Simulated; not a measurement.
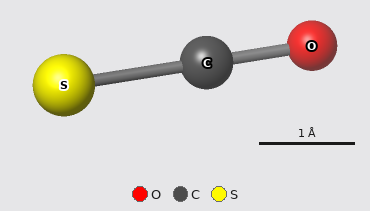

Fig. 1: The input geometry (ball-and-stick view, seen at an oblique angle).

Geometry relaxation of COS

COS, computed with RKS PBE0-D4/def2-TZVP.

Figures and captions count atoms from 1; the log counts them from 0 in places.

## Input file
```yaml
crystal:
  periodic: [false, false, false]
  atoms:
    - {symbol: O, position_ang: [-1.064787, 0.487290, 1.552074]}
    - {symbol: C, position_ang: [-0.064079, -0.083119, 1.553557]}
    - {symbol: S, position_ang: [1.289184, -0.854816, 1.559255]}
basis:
  gaussian: {orbitals: def2-TZVP}
hamiltonian: {xc: pbe0, dispersion: d4}
relax: {f_tol: 0.005, max_steps: 200}
```

Run on 4 threads of Arm Neoverse V2, 23 GiB of memory available, shared host.

Launched with:
```bash
dft run in.yaml --threads 4 --pin off --events-out ev --progress --plain --max-ram 9574MiB
```

## What the program printed
```
Functional definition: PBE0
  name "PBE0"
  cite "Adamo & Barone, J. Chem. Phys. 110, 6158 (1999) doi:10.1063/1.478522"
  cite "Perdew, Burke & Ernzerhof, Phys. Rev. Lett. 77, 3865 (1996) doi:10.1103/PhysRevLett.77.3865"
  parent pbe
  parameter a = 0.25
  parameter kappa = 0.804
  parameter beta = 0.06672455060314922
  exchange = (1 - a)*pbe_x(kappa = kappa, mu = beta*pi^2/3) + a*exact_x
  correlation = pbe_c(beta = beta)
602 factors; their error is unknown
mean field evaluation 1: about -13910.7363 eV, gradient 4.3e1 eV
mean field evaluation 2: about -13896.2421 eV, gradient 9.3e1 eV
mean field evaluation 4: about -13914.0533 eV, gradient 6.7e0 eV
mean field evaluation 8: about -13914.2003 eV, gradient 1.9e-1 eV
mean field evaluation 16: about -13914.2003 eV, gradient 4.0e-5 eV
mean field -13914.20030253 eV, -511.3374297344 hartree, gradient 4.0e-5 eV, S^2 0.000000; 0 other end points of the search recorded, 0 dependent functions left out
the calculation of the forces begins
reference -13914.20032018 eV, -511.3374303830 hartree; 15, 15 occupied and 84, 84 virtual orbitals, 602 factors
relax step   1: F+E_penalty+E_count = -13914.23930091 eV  Δ(F+E_penalty+E_count) = +0.000e0 eV  max|allowed force component| = 5.044e-2 eV/Å  Δτ_max = 0.0000 Å  (27 SCF iters, accepted)
these checks for a lower state are left out or cut short: starts, cluster_reference, orbital_swaps, neighbouring_geometries, increment
602 factors; their error is unknown
mean field -13914.20031886 eV, -511.3374303344 hartree, gradient 1.8e-5 eV, S^2 0.000000; 0 other end points of the search recorded, 0 dependent functions left out
the calculation of the forces begins
reference -13914.20033651 eV, -511.3374309831 hartree; 15, 15 occupied and 84, 84 virtual orbitals, 602 factors
relax step   2: F+E_penalty+E_count = -13914.23931641 eV  Δ(F+E_penalty+E_count) = -1.550e-5 eV  max|allowed force component| = 1.268e-2 eV/Å  Δτ_max = 0.0003 Å  (32 SCF iters, accepted)
these checks for a lower state are left out or cut short: starts, cluster_reference, orbital_swaps, neighbouring_geometries, increment
602 factors; their error is unknown
mean field evaluation 32: about -13914.2003 eV, gradient 1.8e-5 eV
mean field -13914.20032364 eV, -511.3374305101 hartree, gradient 1.8e-5 eV, S^2 0.000000; 0 other end points of the search recorded, 0 dependent functions left out
the calculation of the forces begins
reference -13914.20034129 eV, -511.3374311588 hartree; 15, 15 occupied and 84, 84 virtual orbitals, 602 factors
relax step   3: F+E_penalty+E_count = -13914.23932144 eV  Δ(F+E_penalty+E_count) = -5.036e-6 eV  max|allowed force component| = 8.740e-3 eV/Å  Δτ_max = 0.0003 Å  (32 SCF iters, accepted)
these checks for a lower state are left out or cut short: starts, cluster_reference, orbital_swaps, neighbouring_geometries, increment
602 factors; their error is unknown
mean field -13914.20032543 eV, -511.3374305759 hartree, gradient 1.8e-5 eV, S^2 0.000000; 0 other end points of the search recorded, 0 dependent functions left out
the calculation of the forces begins
reference -13914.20034308 eV, -511.3374312246 hartree; 15, 15 occupied and 84, 84 virtual orbitals, 602 factors
relax step   4: F+E_penalty+E_count = -13914.23932417 eV  Δ(F+E_penalty+E_count) = -2.722e-6 eV  max|allowed force component| = 1.119e-2 eV/Å  Δτ_max = 0.0005 Å  (32 SCF iters, accepted)
these checks for a lower state are left out or cut short: starts, cluster_reference, orbital_swaps, neighbouring_geometries, increment
602 factors; their error is unknown
mean field -13914.20032762 eV, -511.3374306563 hartree, gradient 1.8e-5 eV, S^2 0.000000; 0 other end points of the search recorded, 0 dependent functions left out
the calculation of the forces begins
reference -13914.20034527 eV, -511.3374313049 hartree; 15, 15 occupied and 84, 84 virtual orbitals, 602 factors
relax step   5: F+E_penalty+E_count = -13914.23932556 eV  Δ(F+E_penalty+E_count) = -1.395e-6 eV  max|allowed force component| = 4.882e-5 eV/Å  Δτ_max = 0.0001 Å  (32 SCF iters, accepted)
602 factors; their error is unknown
mean field evaluation 64: about -13914.2003 eV, gradient 2.4e-2 eV
```

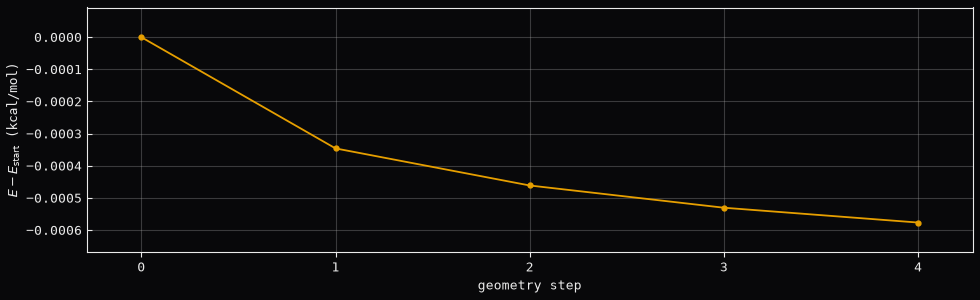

Fig. 2: Progress of the relaxation, step by step (the first geometry is step 0 here and step 1 in the log). Over 4 geometry steps the energy falls by next to nothing (0.0 kcal/mol). Largest force component: 0.05 eV/Å at the start, under 0.0001 eV/Å at the end. The atoms keep their places after the best rigid fit (all moves are under 0.005 Å).

```
mean field -13914.20032762 eV, -511.3374306563 hartree, gradient 1.8e-5 eV, S^2 0.000000; 1 other end points of the search recorded, 0 dependent functions left out
the calculation of the forces begins
reference -13914.20034527 eV, -511.3374313049 hartree; 15, 15 occupied and 84, 84 virtual orbitals, 602 factors
Total energy: -13914.23934321 eV, -511.3388644529 hartree
Atom 0 at    -1.064940     0.487431     1.551477 Å, force     0.000005    -0.000002    -0.000009 eV/Å
Atom 1 at    -0.063900    -0.083314     1.554595 Å, force    -0.000049     0.000026     0.000016 eV/Å
Atom 2 at     1.289159    -0.854762     1.558813 Å, force     0.000043    -0.000024    -0.000007 eV/Å
Dipole moment:     0.127048    -0.072436     0.000396 e Å
```

## Trajectory as extended XYZ (Å, eV, eV/Å), 5 frames, from step=1 to step=5
```
3
Properties=species:S:1:pos:R:3:forces:R:3 step=1 energy=-13914.23930
O    -1.0648    0.4873    1.5521   -0.0404   0.0238  -0.0089
C    -0.0641   -0.0831    1.5536    0.0504  -0.0301   0.0154
S     1.2892   -0.8548    1.5593   -0.0100   0.0063  -0.0066
3
Properties=species:S:1:pos:R:3:forces:R:3 step=2 energy=-13914.23932
O    -1.0650    0.4874    1.5520   -0.0039   0.0029  -0.0073
C    -0.0639   -0.0832    1.5537    0.0111  -0.0075   0.0127
S     1.2892   -0.8548    1.5592   -0.0072   0.0046  -0.0054
3
Properties=species:S:1:pos:R:3:forces:R:3 step=3 energy=-13914.23932
O    -1.0650    0.4874    1.5518    0.0054  -0.0026  -0.0050
C    -0.0639   -0.0833    1.5540   -0.0057   0.0024   0.0087
S     1.2892   -0.8548    1.5591    0.0002   0.0002  -0.0037
3
Properties=species:S:1:pos:R:3:forces:R:3 step=4 energy=-13914.23932
O    -1.0648    0.4874    1.5515   -0.0112   0.0064  -0.0008
C    -0.0639   -0.0833    1.5545    0.0042  -0.0025   0.0013
S     1.2890   -0.8547    1.5588    0.0070  -0.0040  -0.0005
3
Properties=species:S:1:pos:R:3:forces:R:3 step=5 energy=-13914.23933
O    -1.0649    0.4874    1.5515    0.0000   0.0000   0.0000
C    -0.0639   -0.0833    1.5546    0.0000   0.0000   0.0000
S     1.2892   -0.8548    1.5588    0.0000   0.0000   0.0000
```

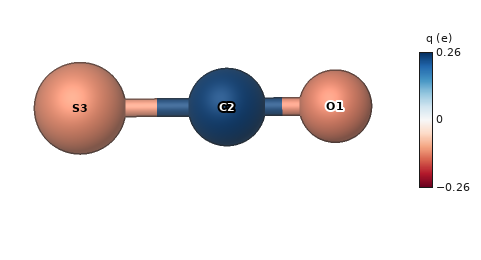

Fig. 3: Mulliken charges, as the colour of each atom (ball-and-stick view, seen at a tilt; atoms are numbered from 1 in the order of the input; Mulliken charges depend strongly on the basis). By element: O −0.13, C +0.25 and S −0.12 e.

## Summary

```csv
quantity,value
outcome,converged
total energy,−13914.2393 eV
mean-field energy,−13914.2003 eV
dispersion energy,−0.0390 eV
SCF solution under orbital rotations,stable
largest force (length of the vector) at the end,under 0.001 eV/Å
dipole moment,0.70 D
wall time,2.8 s (CPU time 9.7 s)
peak memory,0.41 GiB
```
